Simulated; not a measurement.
Geometry relaxation of H2

The run: geometry relaxation of H2. Method and program: RKS PBE0-D4/def2-TZVP.

Figures and captions count atoms from 1; the log counts them from 0 in places.

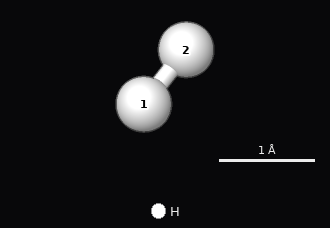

The structure as given in the input (ball-and-stick view, seen at an oblique angle; atoms are numbered from 1 in the order of the input).

The input
```yaml
crystal:
  periodic: [false, false, false]
  atoms:
    - {symbol: H, position_ang: [-1.842455, -1.506709, 0.706484]}
    - {symbol: H, position_ang: [-1.186743, -1.373911, 1.059351]}
basis:
  gaussian: {orbitals: def2-TZVP}
hamiltonian: {xc: pbe0, dispersion: d4}
relax: {f_tol: 0.005, max_steps: 200}
```

Launch command:
```bash
dft run in.yaml --threads 4 --pin off --events-out ev --progress --plain --max-ram 9574MiB
```

The program's output
```
Functional definition: PBE0
  name "PBE0"
  cite "Adamo & Barone, J. Chem. Phys. 110, 6158 (1999) doi:10.1063/1.478522"
  cite "Perdew, Burke & Ernzerhof, Phys. Rev. Lett. 77, 3865 (1996) doi:10.1103/PhysRevLett.77.3865"
  parent pbe
  parameter a = 0.25
  parameter kappa = 0.804
  parameter beta = 0.06672455060314922
  exchange = (1 - a)*pbe_x(kappa = kappa, mu = beta*pi^2/3) + a*exact_x
  correlation = pbe_c(beta = beta)
88 factors; their error is unknown
mean field evaluation 1: about -31.7054 eV, gradient 4.9e0 eV
mean field evaluation 2: about -31.7869 eV, gradient 7.2e-1 eV
mean field evaluation 4: about -31.7868 eV, gradient 5.8e-2 eV
mean field evaluation 8: about -31.7868 eV, gradient 1.6e-5 eV
mean field -31.78678767 eV, -1.1681429010 hartree, gradient 1.6e-5 eV, S^2 0.000000; 0 other end points of the search recorded, 0 dependent functions left out
the calculation of the forces begins
reference -31.78680360 eV, -1.1681434864 hartree; 1, 1 occupied and 11, 11 virtual orbitals, 88 factors
relax step   1: F+E_penalty+E_count = -31.78839838 eV  Δ(F+E_penalty+E_count) = +0.000e0 eV  max|allowed force component| = 3.110e-1 eV/Å  Δτ_max = 0.0000 Å  (15 SCF iters, accepted)
these checks for a lower state are left out or cut short: starts, cluster_reference, orbital_swaps, neighbouring_geometries, increment
88 factors; their error is unknown
mean field evaluation 16: about -31.7887 eV, gradient 8.2e-6 eV
mean field -31.78865271 eV, -1.1682114399 hartree, gradient 8.2e-6 eV, S^2 0.000000; 0 other end points of the search recorded, 0 dependent functions left out
the calculation of the forces begins
reference -31.78866857 eV, -1.1682120229 hartree; 1, 1 occupied and 11, 11 virtual orbitals, 88 factors
relax step   2: F+E_penalty+E_count = -31.79025926 eV  Δ(F+E_penalty+E_count) = -1.861e-3 eV  max|allowed force component| = 1.386e-3 eV/Å  Δτ_max = 0.0051 Å  (18 SCF iters, accepted)
88 factors; their error is unknown
mean field -31.78865271 eV, -1.1682114399 hartree, gradient 8.1e-6 eV, S^2 0.000000; 1 other end points of the search recorded, 0 dependent functions left out
the calculation of the forces begins
reference -31.78866857 eV, -1.1682120229 hartree; 1, 1 occupied and 11, 11 virtual orbitals, 88 factors
Total energy: -31.79027513 eV, -1.1682710627 hartree
Atom 0 at    -1.838026    -1.505812     0.708867 Å, force     0.001386     0.000281     0.000746 eV/Å
Atom 1 at    -1.191172    -1.374808     1.056968 Å, force    -0.001386    -0.000281    -0.000746 eV/Å
Dipole moment:    -0.000000     0.000000    -0.000000 e Å
```

Trajectory as extended XYZ (Å, eV, eV/Å), 2 frames, from step=1 to step=2
```
2
Properties=species:S:1:pos:R:3:forces:R:3 step=1 energy=-31.78840
H    -1.8425   -1.5067    0.7065    0.3110   0.0630   0.1674
H    -1.1867   -1.3739    1.0594   -0.3110  -0.0630  -0.1674
2
Properties=species:S:1:pos:R:3:forces:R:3 step=2 energy=-31.79026
H    -1.8380   -1.5058    0.7089    0.0014   0.0003   0.0007
H    -1.1912   -1.3748    1.0570   -0.0014  -0.0003  -0.0007
```

Summary

| quantity | value |
| --- | --- |
| outcome | converged |
| total energy | −31.7903 eV |
| mean-field energy | −31.7887 eV |
| dispersion energy | −0.0016 eV |
| SCF solution under orbital rotations | stable |
| largest force (length of the vector) at the end | 0.002 eV/Å |
| dipole moment | 0.00 D |
| hardware | 4 threads of Arm Neoverse N1, 23 GiB of memory available, shared host |
| peak memory | 0.53 GiB |

Cost: the PBE0-D4/def2-TZVP relaxation behind this (2 atoms in its input) took 0.2 s of wall time on 4 threads of Arm Neoverse N1. The machine was shared, so the time is rough. The program was a development build.
